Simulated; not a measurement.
Single-point calculation of CHISi

The run: single-point calculation of CHISi. Method and program: RKS wB97M-V/def2-TZVPP.

The geometry comes from this level: PBE0-D4/def2-TZVP.

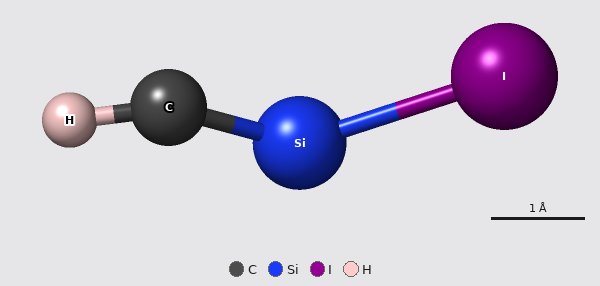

*The structure (ball-and-stick view, seen at an oblique angle).*

Bond lengths as drawn: C–H 1.08 Å, C–Si 1.65 Å and I–Si 2.40 Å.

Input:
```yaml
crystal:
  periodic: [false, false, false]
  atoms:
    - {symbol: C, position_ang: [-0.207248, 0.855925, -0.524654]}
    - {symbol: Si, position_ang: [-0.391174, -0.516813, 0.368629]}
    - {symbol: I, position_ang: [1.305218, -2.025398, 1.159188]}
    - {symbol: H, position_ang: [-0.706796, 1.686286, -1.003164]}
basis:
  gaussian: {orbitals: def2-TZVPP}
hamiltonian: {xc: {name: wB97M-V}}
```

Run on 2 threads of Arm Neoverse V2, 23 GiB of memory available, shared host.

Launch command:
```bash
dft run in.yaml --threads 2 --pin off --events-out ev --progress --plain --max-ram 4352MiB
```

Output:
```
Functional definition: wB97M-V
  name "wB97M-V"
  cite "Mardirossian & Head-Gordon, J. Chem. Phys. 144, 214110 (2016) doi:10.1063/1.4952647"
  cite "Becke, J. Chem. Phys. 107, 8554 (1997) doi:10.1063/1.475007"
  cite "Vydrov & Van Voorhis, J. Chem. Phys. 133, 244103 (2010) doi:10.1063/1.3521275"
  # Of w^i u^j: cxij and so on, Table III.
  parameter omega = 0.3/bohr
  parameter cx = 0.15
  parameter cx01 = 1.007
  parameter cx10 = 0.259
  parameter css00 = 0.443
  parameter css04 = -1.437
  parameter css10 = -4.535
  parameter css20 = -3.390
  parameter css43 = 4.278
  parameter cos00 = 1.000
  parameter cos10 = 1.358
  parameter cos20 = 2.924
  parameter cos21 = -8.812
  parameter cos60 = -1.390
  parameter cos61 = 9.142
  parameter b = 6.0
  parameter c = 0.01
  gx(w, u) = 1 - cx + cx01*u + cx10*w
  gss(w, u) = css00 + css04*u^4 + css10*w + css20*w^2 + css43*w^4*u^3
  gos(w, u) = cos00 + cos10*w + (cos20 + cos21*u)*w^2 + (cos60 + cos61*u)*w^6
  exchange = spin_sum(e_x_unif_sr(omega)*gx(b97_w, b97_u_x)) + cx*exact_x_sr(omega) + exact_x_lr(omega)
  correlation = spin_sum(e_c_pw_mod_same_spin*gss(b97_w, b97_u_same))
      + integral(e_c_pw_mod_opposite_spin*gos(b97_w_opposite, b97_u_opposite)) + vv10(b, c)
919 factors; their error is unknown
184 factors; integrals over basis functions are off by at most 6.5e-5 eV
mean field evaluation 1: about -17019.1855 eV, gradient 5.6e1 eV
mean field evaluation 2: about -17003.4393 eV, gradient 8.5e1 eV
mean field evaluation 4: about -17027.7204 eV, gradient 3.3e0 eV
mean field evaluation 8: about -17027.7619 eV, gradient 1.4e-1 eV
mean field evaluation 16: about -17027.9292 eV, gradient 1.5e-3 eV
mean field -17027.92921546 eV, -625.7648567233 hartree, gradient 4.3e-5 eV, S^2 0.000000; 0 other end points of the search recorded, 0 dependent functions left out
reference -17027.92925293 eV, -625.7648581000 hartree; 23, 23 occupied and 114, 114 virtual orbitals, 919 factors
Total energy: -17027.92925293 eV, -625.7648581000 hartree
```

Results in brief:

| quantity | value |
| --- | --- |
| outcome | converged |
| total energy | −17027.9293 eV |
| SCF solution under orbital rotations | stable |
| wall time | 6 s (CPU time 12 s) |
| peak memory | 0.32 GiB |
